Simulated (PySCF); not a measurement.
# CSe (SMILES [C][Se]) at B3LYP/STO-6G

What is the vertical ionisation energy of CSe at B3LYP/STO-6G? 

Program for the calculation: PySCF 2.14.0.

13 further runs of the same task are left out: 7 that didn't finish, 6 set aside as unsound or not needed.

**1. Starting point**

The species is CSe (2 atoms), meant as a singlet with charge 0. As SMILES, `[C][Se]`. Geometry: a GFN2-xTB relaxation, a rough one for these elements and not checked as a minimum.

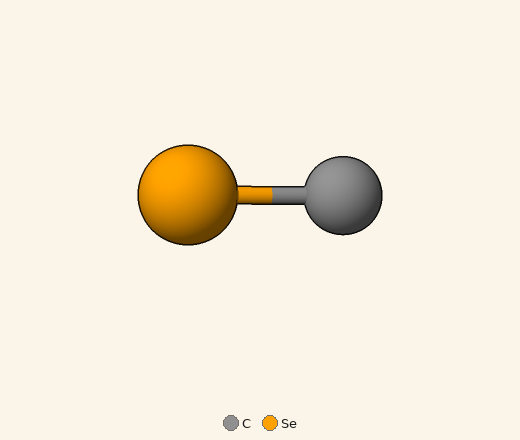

Viewed from a chosen angle; carbon grey, selenium orange.

**2. The energy at B3LYP/STO-6G**

File calc.py:

```python
from pyscf import gto, dft

mol = gto.M(
    atom='''
C      0.000000     0.000000     0.000000
Se     0.000000     0.000000     3.126098
''',
    max_memory=1860,
    charge=0,
    verbose=4,
    spin=0,
    basis='sto-6g',
    unit='bohr',
)

mf = dft.RKS(mol)
mf.xc = 'b3lyp'
mf.grids.level = 5
mf.conv_tol = 1e-10
mf.kernel()
if not mf.converged:
    mf = mf.newton().run(mf.mo_coeff, mf.mo_occ)

e_final = mf.e_tot
print('E = %.10f Eh' % e_final)
```

On the command line:

```console
$ OMP_NUM_THREADS=1 python calc.py
```

What it wrote:

```text
PySCF version 2.14.0

[INPUT] num. atoms = 2
[INPUT] num. electrons = 40
[INPUT] charge = 0
[INPUT] spin (= nelec alpha-beta = 2S) = 0
[INPUT] symmetry False subgroup None
[INPUT] Mole.unit = bohr
[INPUT] Symbol           X                Y                Z      unit          X                Y                Z       unit  Magmom
[INPUT]  1 C      0.000000000000   0.000000000000   0.000000000000 AA    0.000000000000   0.000000000000   0.000000000000 Bohr   0.0
[INPUT]  2 Se     0.000000000000   0.000000000000   1.654259820703 AA    0.000000000000   0.000000000000   3.126098000000 Bohr   0.0

nuclear repulsion = 65.2570712754367
number of shells = 11
number of NR pGTOs = 138
number of NR cGTOs = 23
basis = sto-6g
ecp = {}

******** <class 'pyscf.dft.rks.RKS'> ********
method = RKS
initial guess = minao
damping factor = 0
level_shift factor = 0
DIIS = <class 'pyscf.scf.diis.CDIIS'>
diis_start_cycle = 1
diis_space = 8
diis_damp = 0
SCF conv_tol = 1e-10
SCF conv_tol_grad = None
SCF max_cycles = 50
direct_scf = True
direct_scf_tol = 1e-13
XC library pyscf.dft.libxc version 7.0.0
    S. Lehtola, C. Steigemann, M. J.T. Oliveira, and M. A.L. Marques.,  SoftwareX 7, 1–5 (2018)
XC functionals = b3lyp
    P. J. Stephens, F. J. Devlin, C. F. Chabalowski, and M. J. Frisch.,  J. Phys. Chem. 98, 11623 (1994)
radial grids:
    Treutler-Ahlrichs [JCP 102, 346 (1995); DOI:10.1063/1.469408] (M4) radial grids

becke partition: Becke, JCP 88, 2547 (1988); DOI:10.1063/1.454033
pruning grids: <function nwchem_prune>
grids dens level: 5
symmetrized grids: False
atomic radii adjust function: <function treutler_atomic_radii_adjust>
small_rho_cutoff = 0
Set gradient conv threshold to 1e-05
Initial guess from minao.
tot grids = 87720
init E= -2424.5613229277
  HOMO = -0.400893454072315  LUMO = -0.20998645070965  gap/eV = 5.19484
cycle= 1 E= -2426.79079301456  delta_E= -2.23  |g|= 0.615  |ddm|= 2.15
  HOMO = -0.248198054873601  LUMO = -0.0186672375351489  gap/eV = 6.24585
cycle= 2 E= -2425.27103059685  delta_E= 1.52  |g|= 1.95  |ddm|= 3.32
  HOMO = -0.183951988097318  LUMO = 0.0306875004410026  gap/eV = 5.84064
cycle= 3 E= -2426.94912502031  delta_E= -1.68  |g|= 0.0987  |ddm|= 2.67
  HOMO = -0.192728534056248  LUMO = 0.0273600366867751  gap/eV = 5.98892
cycle= 4 E= -2426.95231308332  delta_E= -0.00319  |g|= 0.0321  |ddm|= 0.0917
  HOMO = -0.194922146654454  LUMO = 0.0255137086495331  gap/eV = 5.99837
cycle= 5 E= -2426.95266529272  delta_E= -0.000352  |g|= 0.00679  |ddm|= 0.0325
  HOMO = -0.195590037014937  LUMO = 0.0250997053879734  gap/eV = 6.00527
cycle= 6 E= -2426.95268179772  delta_E= -1.65e-05  |g|= 0.000376  |ddm|= 0.00922
  HOMO = -0.195558743226744  LUMO = 0.0251142737742857  gap/eV = 6.00482
cycle= 7 E= -2426.95268184651  delta_E= -4.88e-08  |g|= 4.66e-05  |ddm|= 0.000429
  HOMO = -0.195554891391588  LUMO = 0.0251171453939385  gap/eV = 6.00479
cycle= 8 E= -2426.95268184727  delta_E= -7.6e-10  |g|= 2.25e-07  |ddm|= 5.95e-05
  HOMO = -0.195554869532141  LUMO = 0.0251171548628352  gap/eV = 6.00479
cycle= 9 E= -2426.95268184727  delta_E= -1.82e-12  |g|= 4.32e-09  |ddm|= 2.9e-07
  HOMO = -0.195554868186937  LUMO = 0.0251171560365809  gap/eV = 6.00479
Extra cycle  E= -2426.95268184727  delta_E= -9.09e-13  |g|= 1.27e-08  |ddm|= 2.17e-08
converged SCF energy = -2426.95268184727
E = -2426.9526818473 Eh
```

Wall time 4.2 s (1 thread of AMD EPYC 7R43 (Zen 3), shared host); peak memory 0.19 GiB.

**3. The doublet cation**

File input.py:

```python
from pyscf import gto, dft

mol = gto.M(
    atom=[
    ('C', (0.000000, 0.000000, 0.000000)),
    ('Se', (0.000000, 0.000000, 1.654260)),
],
    basis='sto-6g',
    charge=1,
    max_memory=1860,
    verbose=4,
    spin=1,
)

mf = dft.UKS(mol)
mf.xc = 'b3lyp'
mf.conv_tol = 1e-10
mf.grids.level = 5
mf.kernel()
if not mf.converged:
    mf = mf.newton().run(mf.mo_coeff, mf.mo_occ)

e_final = mf.e_tot
print('E(%s) = %.9f' % ('B3LYP', e_final))
```

On the command line:

```console
$ OMP_NUM_THREADS=1 python input.py
```

What it wrote:

```text
PySCF version 2.14.0

[INPUT] num. atoms = 2
[INPUT] num. electrons = 39
[INPUT] charge = 1
[INPUT] spin (= nelec alpha-beta = 2S) = 1
[INPUT] symmetry False subgroup None
[INPUT] Mole.unit = angstrom
[INPUT] Symbol           X                Y                Z      unit          X                Y                Z       unit  Magmom
[INPUT]  1 C      0.000000000000   0.000000000000   0.000000000000 AA    0.000000000000   0.000000000000   0.000000000000 Bohr   0.0
[INPUT]  2 Se     0.000000000000   0.000000000000   1.654260000000 AA    0.000000000000   0.000000000000   3.126098338823 Bohr   0.0

nuclear repulsion = 65.2570642025316
number of shells = 11
number of NR pGTOs = 138
number of NR cGTOs = 23
basis = sto-6g
ecp = {}

******** <class 'pyscf.dft.uks.UKS'> ********
method = UKS
initial guess = minao
damping factor = 0
level_shift factor = 0
DIIS = <class 'pyscf.scf.diis.CDIIS'>
diis_start_cycle = 1
diis_space = 8
diis_damp = 0
SCF conv_tol = 1e-10
SCF conv_tol_grad = None
SCF max_cycles = 50
direct_scf = True
direct_scf_tol = 1e-13
number electrons alpha = 20  beta = 19
XC library pyscf.dft.libxc version 7.0.0
    S. Lehtola, C. Steigemann, M. J.T. Oliveira, and M. A.L. Marques.,  SoftwareX 7, 1–5 (2018)
XC functionals = b3lyp
    P. J. Stephens, F. J. Devlin, C. F. Chabalowski, and M. J. Frisch.,  J. Phys. Chem. 98, 11623 (1994)
radial grids:
    Treutler-Ahlrichs [JCP 102, 346 (1995); DOI:10.1063/1.469408] (M4) radial grids

becke partition: Becke, JCP 88, 2547 (1988); DOI:10.1063/1.454033
pruning grids: <function nwchem_prune>
grids dens level: 5
symmetrized grids: False
atomic radii adjust function: <function treutler_atomic_radii_adjust>
small_rho_cutoff = 0
Set gradient conv threshold to 1e-05
tot grids = 87720
init E= -2424.56132265312
[... the frontier-level lines of each cycle are left out ...]


cycle= 1 E= -2426.23813261016  delta_E= -1.68  |g|= 0.648  |ddm|= 1.62
cycle= 2 E= -2423.31906595098  delta_E= 2.92  |g|= 1.53  |ddm|= 3.16
cycle= 3 E= -2426.49963415433  delta_E= -3.18  |g|= 0.393  |ddm|=  2.9
cycle= 4 E= -2426.57910733581  delta_E= -0.0795  |g|= 0.242  |ddm|= 0.256
cycle= 5 E= -2426.61661835153  delta_E= -0.0375  |g|= 0.0974  |ddm|= 0.217
cycle= 6 E= -2426.62380321258  delta_E= -0.00718  |g|= 0.00404  |ddm|= 0.144
cycle= 7 E= -2426.62384168883  delta_E= -3.85e-05  |g|= 0.00321  |ddm|= 0.0186
cycle= 8 E= -2426.62386286591  delta_E= -2.12e-05  |g|= 0.00134  |ddm|= 0.0125
cycle= 9 E= -2426.62387236922  delta_E= -9.5e-06  |g|= 0.000611  |ddm|= 0.0182
cycle= 10 E= -2426.62387263144  delta_E= -2.62e-07  |g|= 0.000107  |ddm|= 0.000773
cycle= 11 E= -2426.62387263971  delta_E= -8.27e-09  |g|= 2.5e-06  |ddm|= 0.000138
cycle= 12 E= -2426.62387263972  delta_E= -6.82e-12  |g|= 1.48e-07  |ddm|= 1.3e-05
Extra cycle  E= -2426.62387263972  delta_E= -1.36e-12  |g|= 4.7e-07  |ddm|= 8.63e-07
converged SCF energy = -2426.62387263972  <S^2> = 0.84356302  2S+1 = 2.0914713
E(B3LYP) = -2426.623872640
```

Run time: 6 s. Hardware: 1 thread of AMD EPYC 7R43 (Zen 3), shared host; peak memory 0.19 GiB.

**4. What came out**

At B3LYP/STO-6G:

| quantity | value |
| --- | --- |
| singlet CSe: total energy | -2426.95268 Eh |
| singlet CSe: dipole moment | 0.99 D |
| singlet CSe: HOMO energy | -5.32 eV |
| singlet CSe: LUMO energy | 0.68 eV |
| singlet CSe: HOMO–LUMO gap | 6.00 eV |
| doublet cation: total energy | -2426.62387 Eh |
| doublet cation: HOMO energy (highest over α and β) | -16.37 eV |
| doublet cation: LUMO energy (lowest over α and β) | -12.24 eV |
| doublet cation: ⟨S²⟩ | 0.844 |
| vertical ionisation energy (to the doublet cation) | 8.947 eV |

**Reading.** Removing an electron at fixed nuclei costs 8.95 eV (863 kJ/mol). The negative HOMO energy of the first species, 5.32 eV, lies 3.63 eV below that difference. In a minimal basis such a difference can be off by several eV, whatever the method.
